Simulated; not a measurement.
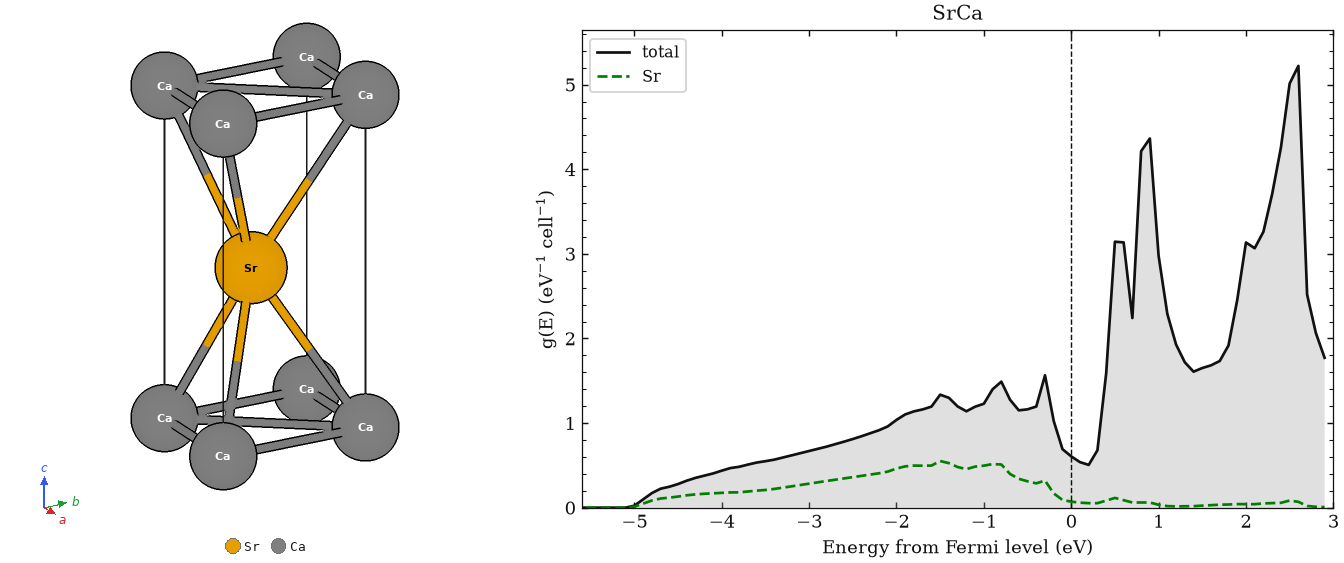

Density of states, beside the structure. Energies are counted from the Fermi level. The partial curves are projected on Löwdin-orthogonalised atomic shells; they sum to less than the total at higher energies, where shells without a projector contribute.

Calculation on SrCa, space group P-6m2 (No. 187), 2 atoms in the cell.

Computed with an electronic-structure code: DFT PBE0, scalar-relativistic, plane waves, PAW, no spin polarisation, 9×9×4 k mesh, 420 eV cutoff.

Q: Metal or insulator, and how many states lie at the Fermi level?

A: It is a metal. The density of states at the Fermi level isn't well fixed here: it changes fast, and within 0.3 eV it runs from 0.51 to 1.6 per eV and cell.

Timing: the PBE0 single point behind this (2 atoms in its input) took 4.5 min of wall time on 2 threads of Intel Xeon 6975P-C (Granite Rapids). The host was shared, so the time is rough. The program was a development build.
